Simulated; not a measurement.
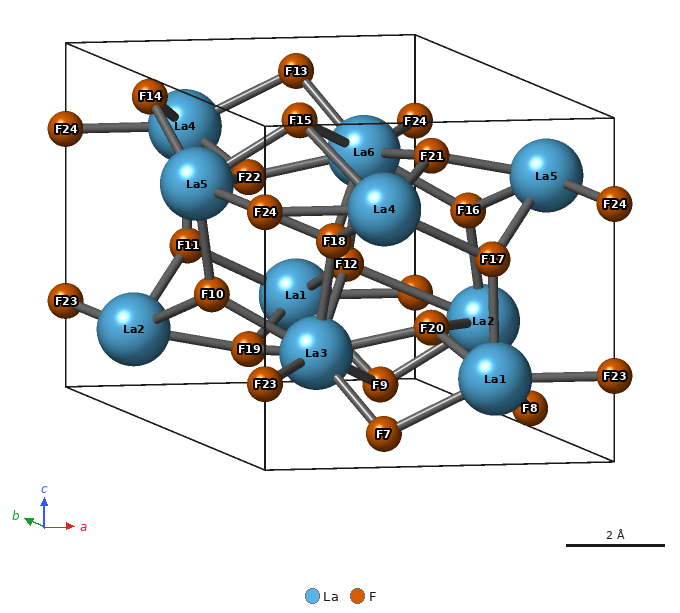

Fig. 1: The starting structure (ball-and-stick view of the cell of the calculation, seen at an oblique angle; atoms are numbered from 1 in the order of the input).

## Run report: LaF3, geometry relaxation (part 1 of 3)

The run: geometry relaxation of LaF3 (P-3c1, 24 atoms in the cell). Method and program: DFT, PBE, plane-wave PAW, default files, scalar-relativistic, no spin polarisation.

The structure derives from an entry of the Crystallography Open Database. It belongs to a series of runs on one base structure; here: ions relaxed at fixed cell. Figures and captions count atoms from 1; the log counts them from 0 in places.

The input:
```yaml
crystal:
  lattice:
    - [7.19, 0.0, 0.0]
    - [-3.595, 6.2267226532, 0.0]
    - [0.0, 0.0, 7.367]
  atoms:
    - { symbol: La, position: [0.6587, 0.0, 0.25] }
    - { symbol: La, position: [0.0, 0.6587, 0.25] }
    - { symbol: La, position: [0.3413, 0.3413, 0.25] }
    - { symbol: La, position: [0.3413, 0.0, 0.75] }
    - { symbol: La, position: [0.0, 0.3413, 0.75] }
    - { symbol: La, position: [0.6587, 0.6587, 0.75] }
    - { symbol: F, position: [0.3758, 0.0623, 0.0813] }
    - { symbol: F, position: [0.9377, 0.3135, 0.0813] }
    - { symbol: F, position: [0.6865, 0.6242, 0.0813] }
    - { symbol: F, position: [0.0623, 0.3758, 0.4187] }
    - { symbol: F, position: [0.3135, 0.9377, 0.4187] }
    - { symbol: F, position: [0.6242, 0.6865, 0.4187] }
    - { symbol: F, position: [0.6242, 0.9377, 0.9187] }
    - { symbol: F, position: [0.0623, 0.6865, 0.9187] }
    - { symbol: F, position: [0.3135, 0.3758, 0.9187] }
    - { symbol: F, position: [0.9377, 0.6242, 0.5813] }
    - { symbol: F, position: [0.6865, 0.0623, 0.5813] }
    - { symbol: F, position: [0.3758, 0.3135, 0.5813] }
    - { symbol: F, position: [0.3333333333, 0.6666666667, 0.1825] }
    - { symbol: F, position: [0.6666666667, 0.3333333333, 0.3175] }
    - { symbol: F, position: [0.6666666667, 0.3333333333, 0.8175] }
    - { symbol: F, position: [0.3333333333, 0.6666666667, 0.6825] }
    - { symbol: F, position: [0.0, 0.0, 0.25] }
    - { symbol: F, position: [0.0, 0.0, 0.75] }
kpoints:
  mp_grid: { grid: [4, 4, 3] }
scf:
  occupations: { method: fermi_dirac, width: 0.01 }
hamiltonian:
  xc: pbe
  pseudopotentials: { kind: paw }
output:
  forces: true
  stress: true
  populations: true
  efg: { quadrupole_moments_barn: { La: 0.206 }, contact_densities: true }
relax:
  f_tol: 0.02
  max_steps: 60
```

Machine: 4 threads of Arm Neoverse V2, 24 GiB of memory available, shared host.

Launch command:
```bash
dft run input.yaml --threads 4 --pin off --max-ram 8192MiB --backend cpu --events-out ev --progress --plain --runs-dir out
```

Log:
```
Warning: output.stress: scf.convergence.dr2_threshold = 1e-7 eV (the SCF's general default) is looser than the 2.4e-9 eV advised for a printed stress (1e-10 eV for each atom of the cell: 24). What an SCF threshold leaves in a stress goes as its square root, and in the free energy as the threshold itself, and one threshold admits the most on a small cell: of the crystals measured, under no hybrid functional and no lock of the moments, on runs that ended without the residual-converged pass, on stresses that held no estimate of that error, the worst erred by over 100 MPa in a component at 1e-7 eV an atom and by under 5 at 1e-10. Every solve of this run answers to scf.convergence.dr2_threshold, and the tensor of one is reported: a single SCF on the reported geometry and on this run's grids (its basis.xc_grid and basis.ecutrho_ratio typed), with scf.convergence.dr2_threshold at 2.4e-9 eV or tighter, prints it and tightens no other solve. Else set scf.convergence.dr2_threshold to 2.4e-9 eV or tighter. The threshold is an SCF's pass mark: one that does not reach it within its budget of iterations ends unconverged, or closes short of it on a stop that the run arms, and scf.convergence.dr2_threshold's page says what that costs each kind of run
La: projections on atomic orbitals take those of the free atom [Kr 4d10] 4f0 5s2 5p6 5d1 6s2, of charge +0.00 (hamiltonian.pseudopotentials.projection_atoms); the dataset's partial waves leave at most 1.9e-5 of an orbital's norm unspanned inside its sphere
La: output.efg is read without spin–orbit coupling, which moves field gradients at and beside such atoms by some per cent and up to a factor of two; PAW files take it under magnetization.noncollinear and magnetization.spin_orbit
Engine: dft, aarch64-unknown-linux-gnu
Pseudopotentials: kind: paw
Pseudopotential: La, paw, valence charge 11, recommended cutoff 420 eV (normal), La.paw
Pseudopotential: F, paw, valence charge 7, recommended cutoff 420 eV (normal), F.paw
Functional definition: PBE
  parameter kappa = 0.804
  parameter beta = 0.06672455060314922
  exchange = pbe_x(kappa = kappa, mu = beta*pi^2/3)
  correlation = pbe_c(beta = beta)
Crystal: 24 atoms, lattice volume = 329.822 Å³
Basis set: ecut = 420 eV, 6373 PW (Γ), exchange–correlation on 100×100×100 points (8 copies of the dense FFT grid, shifted against one another)
Bands: 120, of which v1, the nominal top of the filled ones, is band 96 counted from 1 (95 counted from 0)
Symmetry: 12 space group operations
Space group: P-3c1 (ITA 165), of the structure as read, at distance tolerance 6.9e-5 Å
k-points: 9 of 48
Non-local potential: La, projectors of the file, l = 0: 3, l = 1: 2, l = 2: 2, l = 3: 3
Non-local potential: F, projectors of the file, l = 0: 2, l = 1: 2, l = 2: 1
PAW form: soft (Blöchl's): semilocal exchange-correlation on the pseudo side does not see the compensation charge
PAW one-centre angular grid: La, 590 points (default); XC on 64 Gauss nodes
PAW one-centre angular grid: F, 110 points (default); XC on 64 Gauss nodes
Initial density: superposition of atomic densities (neutral atoms: chi_scale 0, normalization atom), corrected by the library's trained network
Initial wavefunctions: pseudopotential atomic-orbital guess
Functional: x = pbe(κ = 0.804, μ = 0.2195149727645171), c = pbe(β = 0.06672455060314922)
SCF iter   1: F=—  HF=-52100.469931 eV  |F-HF|=—  |Δ(HF+E_count)|=         —  Δρ=1.76e-3  dr2=6.17e-3  ethr=1.77e-3  ⟨swp⟩=4.1  Hψ=4000  notcnv=0
preconditioner: auto → Resta (q_TF=auto, 2.493 Å⁻¹)  ε∞=4.6  [insulator: Δε(μ)=6.220 eV  Ē_g=14.867 eV  σ=0.010 eV  W_gap=1.00  n_scr=82 (ndim 8)  ℏωp=28.3 eV  f_vac=0.043  D(μ)=0.00/eV (n_scr^D=0)  ε∞_Penn≈4.6]
SCF iter   2: F=—  HF=-52100.475370 eV  |F-HF|=—  |Δ(HF+E_count)|=   5.44e-3  Δρ=9.61e-4  dr2=1.57e-3  ethr=3.21e-6  ⟨swp⟩=3.6  Hψ=2566  notcnv=0
SCF iter   3: F=—  HF=-52100.477809 eV  |F-HF|=—  |Δ(HF+E_count)|=   2.44e-3  Δρ=3.81e-4  dr2=4.70e-4  ethr=8.20e-7  ⟨swp⟩=4.7  Hψ=2310  notcnv=0  defer=1
SCF iter   4: F=—  HF=-52100.477952 eV  |F-HF|=—  |Δ(HF+E_count)|=   1.43e-4  Δρ=9.18e-5  dr2=3.09e-5  ethr=2.45e-7  ⟨swp⟩=2.0  Hψ=1898  notcnv=0
iter 5 did not close the SCF: its close was put off for the readings that it lacked (scf_convergence_deferred on its scf_iter line)
SCF iter   5: F=-52100.477960 eV  HF=-52100.477961 eV  |F-HF|=6.07e-7  |Δ(HF+E_count)|=   8.85e-6  Δρ=3.40e-5  dr2=3.03e-6  ethr=1.61e-8  ⟨swp⟩=2.0  Hψ=1885  notcnv=0
SCF iter   6: F=-52100.477961 eV  HF=-52100.477961 eV  |F-HF|=3.75e-8  |Δ(HF+E_count)|=   5.28e-7  Δρ=1.73e-5  dr2=6.45e-7  ethr=1.58e-9  ⟨swp⟩=2.0  Hψ=3814  notcnv=0
SCF 1 converged in 6 iterations: F = -52100.477961 eV  dr2 = 6.45e-7
  greatest PAW one-centre occupation: 0.974 electrons in one spin orbital (limit 2), on the La atom at site 5 (counted from 0), in its partial waves of l = 0
relax step   1: F+E_penalty+E_count = -52100.47796128 eV  Δ(F+E_penalty+E_count) = +0.000e0 eV  max|allowed force component| = 2.807e-1 eV/Å  Δτ_max = 0.0000 Å  (6 SCF iters, dr2 threshold 1.00e-5 eV, accepted)
Initial density: handed on by an earlier stage of this run
Initial wavefunctions: those handed on with the density
iter 1 solved again at ethr=1.44e-4 eV; its pass at ethr=3.10e-3 eV (dr2=2.77e-1 eV) is discarded
SCF iter   1: F=—  HF=-52100.398192 eV  |F-HF|=—  |Δ(HF+E_count)|=         —  Δρ=1.03e-2  dr2=2.88e-1  ethr=1.44e-4  ⟨swp⟩=3.1  Hψ=4095  notcnv=0
preconditioner: auto → Resta (q_TF=auto, 2.493 Å⁻¹)  ε∞=4.7  [insulator: Δε(μ)=6.086 eV  Ē_g=14.815 eV  σ=0.010 eV  W_gap=1.00  n_scr=82 (ndim 8)  ℏωp=28.3 eV  f_vac=0.042  D(μ)=0.00/eV (n_scr^D=0)  ε∞_Penn≈4.7]
SCF iter   2: F=—  HF=-52100.327007 eV  |F-HF|=—  |Δ(HF+E_count)|=   7.12e-2  Δρ=4.95e-3  dr2=6.47e-2  ethr=1.44e-4  ⟨swp⟩=4.7  Hψ=2361  notcnv=0
SCF iter   3: F=—  HF=-52100.310260 eV  |F-HF|=—  |Δ(HF+E_count)|=   1.67e-2  Δρ=1.64e-3  dr2=5.02e-3  ethr=3.37e-5  ⟨swp⟩=7.1  Hψ=2472  notcnv=0  defer=6
SCF iter   4: F=—  HF=-52100.309188 eV  |F-HF|=—  |Δ(HF+E_count)|=   1.07e-3  Δρ=4.09e-4  dr2=3.10e-4  ethr=2.61e-6  ⟨swp⟩=3.9  Hψ=2162  notcnv=0  defer=4
SCF iter   5: F=—  HF=-52100.309755 eV  |F-HF|=—  |Δ(HF+E_count)|=   5.67e-4  Δρ=5.77e-5  dr2=1.70e-5  ethr=1.61e-7  ⟨swp⟩=2.1  Hψ=1843  notcnv=0
SCF iter   6: F=-52100.309766 eV  HF=-52100.309767 eV  |F-HF|=1.46e-6  |Δ(HF+E_count)|=   1.23e-5  Δρ=4.32e-5  dr2=4.56e-6  ethr=2.56e-9  ⟨swp⟩=4.0  Hψ=3708  notcnv=0
SCF 2 converged in 6 iterations: F = -52100.309766 eV  dr2 = 4.56e-6
relax step   2: F+E_penalty+E_count = -52100.30976569 eV  Δ(F+E_penalty+E_count) = +1.682e-1 eV  max|allowed force component| = 7.711e-1 eV/Å  Δτ_max = 0.0938 Å  (6 SCF iters, dr2 threshold 4.92e-6 eV, rejected (line search))
SCF iter   1: F=—  HF=-52100.575106 eV  |F-HF|=—  |Δ(HF+E_count)|=         —  Δρ=7.03e-3  dr2=1.37e-1  ethr=6.55e-4  ⟨swp⟩=8.0  Hψ=3263  notcnv=0  defer=2
preconditioner: auto → Resta (q_TF=auto, 2.493 Å⁻¹)  ε∞=4.6  [insulator: Δε(μ)=6.201 eV  Ē_g=14.841 eV  σ=0.010 eV  W_gap=1.00  n_scr=82 (ndim 8)  ℏωp=28.3 eV  f_vac=0.042  D(μ)=0.00/eV (n_scr^D=0)  ε∞_Penn≈4.6]
SCF iter   2: F=—  HF=-52100.540689 eV  |F-HF|=—  |Δ(HF+E_count)|=   3.44e-2  Δρ=3.36e-3  dr2=3.19e-2  ethr=7.15e-5  ⟨swp⟩=3.8  Hψ=2425  notcnv=0  defer=2
SCF iter   3: F=—  HF=-52100.531716 eV  |F-HF|=—  |Δ(HF+E_count)|=   8.97e-3  Δρ=7.57e-4  dr2=1.16e-3  ethr=1.66e-5  ⟨swp⟩=7.3  Hψ=2508  notcnv=0  defer=5
SCF iter   4: F=—  HF=-52100.531530 eV  |F-HF|=—  |Δ(HF+E_count)|=   1.85e-4  Δρ=2.71e-4  dr2=1.36e-4  ethr=6.06e-7  ⟨swp⟩=2.4  Hψ=2024  notcnv=0
SCF iter   5: F=—  HF=-52100.531554 eV  |F-HF|=—  |Δ(HF+E_count)|=   2.40e-5  Δρ=6.42e-5  dr2=1.30e-5  ethr=7.06e-8  ⟨swp⟩=2.0  Hψ=1794  notcnv=0
SCF iter   6: F=—  HF=-52100.531931 eV  |F-HF|=—  |Δ(HF+E_count)|=   3.77e-4  Δρ=1.95e-5  dr2=1.34e-6  ethr=6.78e-9  ⟨swp⟩=2.0  Hψ=1933  notcnv=0
SCF iter   7: F=—  HF=-52100.531932 eV  |F-HF|=—  |Δ(HF+E_count)|=   1.35e-6  Δρ=1.90e-5  dr2=7.39e-7  ethr=6.98e-10  ⟨swp⟩=2.0  Hψ=1889  notcnv=0
SCF iter   8: F=-52100.531932 eV  HF=-52100.531932 eV  |F-HF|=1.31e-8  |Δ(HF+E_count)|=   1.08e-7  Δρ=2.55e-6  dr2=4.38e-8  ethr=5.21e-11  ⟨swp⟩=3.0  Hψ=4479  notcnv=0
SCF 3 converged in 8 iterations: F = -52100.531932 eV  dr2 = 4.38e-8
  greatest PAW one-centre occupation: 0.974 electrons in one spin orbital (limit 2), on the La atom at site 3 (counted from 0), in its partial waves of l = 0
relax step   3: F+E_penalty+E_count = -52100.53193193 eV  Δ(F+E_penalty+E_count) = -5.397e-2 eV  max|allowed force component| = 4.944e-2 eV/Å  Δτ_max = 0.0330 Å  (8 SCF iters, accepted)
SCF iter   1: F=—  HF=-52100.533968 eV  |F-HF|=—  |Δ(HF+E_count)|=         —  Δρ=1.11e-3  dr2=2.10e-3  ethr=2.22e-5  ⟨swp⟩=3.3  Hψ=2392  notcnv=0
preconditioner: auto → Resta (q_TF=auto, 2.493 Å⁻¹)  ε∞=4.6  [insulator: Δε(μ)=6.213 eV  Ē_g=14.850 eV  σ=0.010 eV  W_gap=1.00  n_scr=82 (ndim 8)  ℏωp=28.3 eV  f_vac=0.042  D(μ)=0.00/eV (n_scr^D=0)  ε∞_Penn≈4.6]
SCF iter   2: F=—  HF=-52100.533695 eV  |F-HF|=—  |Δ(HF+E_count)|=   2.73e-4  Δρ=5.38e-4  dr2=5.63e-4  ethr=1.09e-6  ⟨swp⟩=3.2  Hψ=2070  notcnv=0
SCF iter   3: F=—  HF=-52100.533624 eV  |F-HF|=—  |Δ(HF+E_count)|=   7.09e-5  Δρ=1.39e-4  dr2=4.68e-5  ethr=2.93e-7  ⟨swp⟩=2.2  Hψ=1692  notcnv=0
SCF iter   4: F=—  HF=-52100.533984 eV  |F-HF|=—  |Δ(HF+E_count)|=   3.59e-4  Δρ=4.88e-5  dr2=5.58e-6  ethr=2.44e-8  ⟨swp⟩=2.0  Hψ=1890  notcnv=0
SCF iter   5: F=—  HF=-52100.533984 eV  |F-HF|=—  |Δ(HF+E_count)|=   5.68e-7  Δρ=9.80e-6  dr2=3.83e-7  ethr=2.91e-9  ⟨swp⟩=2.0  Hψ=1878  notcnv=0
SCF iter   6: F=-52100.533984 eV  HF=-52100.533984 eV  |F-HF|=6.05e-9  |Δ(HF+E_count)|=   2.08e-7  Δρ=2.65e-6  dr2=1.97e-8  ethr=5.21e-11  ⟨swp⟩=4.0  Hψ=3706  notcnv=0
SCF 4 converged in 6 iterations: F = -52100.533984 eV  dr2 = 1.97e-8
relax step   4: F+E_penalty+E_count = -52100.53398440 eV  Δ(F+E_penalty+E_count) = -2.052e-3 eV  max|allowed force component| = 8.021e-3 eV/Å  Δτ_max = 0.0096 Å  (6 SCF iters, accepted)
```

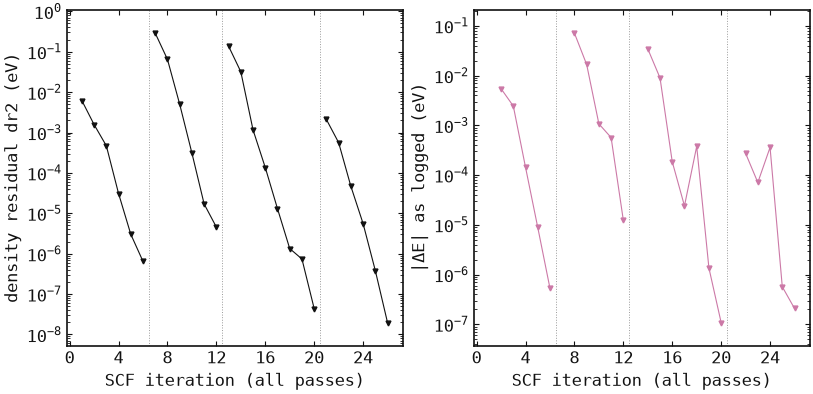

Fig. 2: Convergence of the self-consistent field: density residual dr2 and size of the energy change against the SCF iteration. The dotted lines part the SCF passes of the relaxation: geometry steps, rejected trials and re-solves on a re-selected basis. The passes take 6, 6, 8 and 6 iterations.

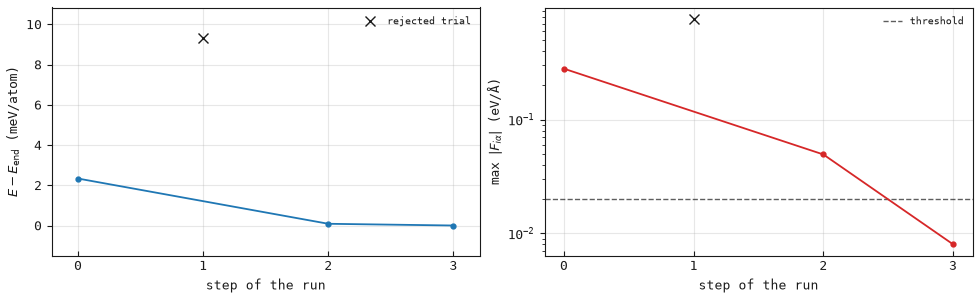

Fig. 3: Progress of the relaxation, step by step (the first geometry is step 0 here and step 1 in the log).

Cost: the run behind this (24 atoms in its input) took 28 s on 4 threads of Arm Neoverse V2. The machine was shared with other jobs. The program was a development build.
